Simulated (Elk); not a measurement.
# Electronic density of states of FeGe₂, spin by spin

FeGe₂ in the tetragonal space group I4/mcm, with a = 5.919 Å and c = 4.903 Å. Computed with PBE in Elk (10 × 10 × 10 k-points). The cell is a computed one from the Materials Project. Zero is the Fermi level. The minority spin is drawn to the left.

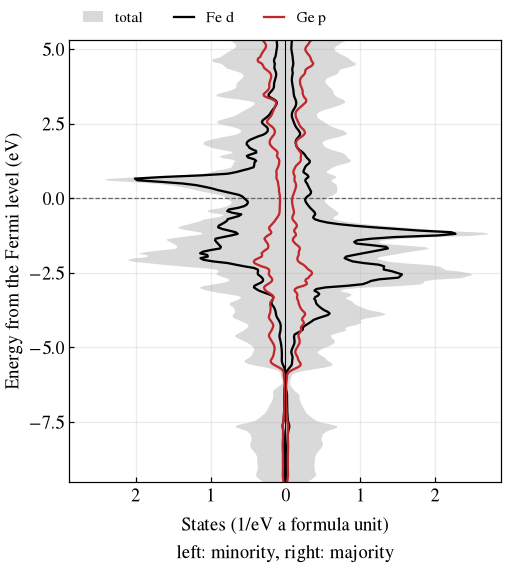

The two spins differ by 1.22 electrons a formula unit: a spin moment of 1.22 μB. At the Fermi level the majority spin has 0.54 and the minority spin 0.79 states per eV and formula unit, 1.5 times as many in the minority spin. Centres of the Fe d states: −1.5 eV for the majority spin and −0.3 eV for the minority spin, so exchange splits them by 1.2 eV. Of the few simple magnetic orders tried, parallel moments have the lowest energy. That alone doesn't make FeGe₂ a ferromagnet, since spirals and orders with longer periods weren't among them. The curves by orbital count only what lies inside spheres round the atoms.

The run (Elk, PBE, LAPW, spin-polarised, FeGe2, 6 atoms, k-mesh 10×10×10) took 4.8 min on 4 threads of Arm Neoverse V1, shared host.
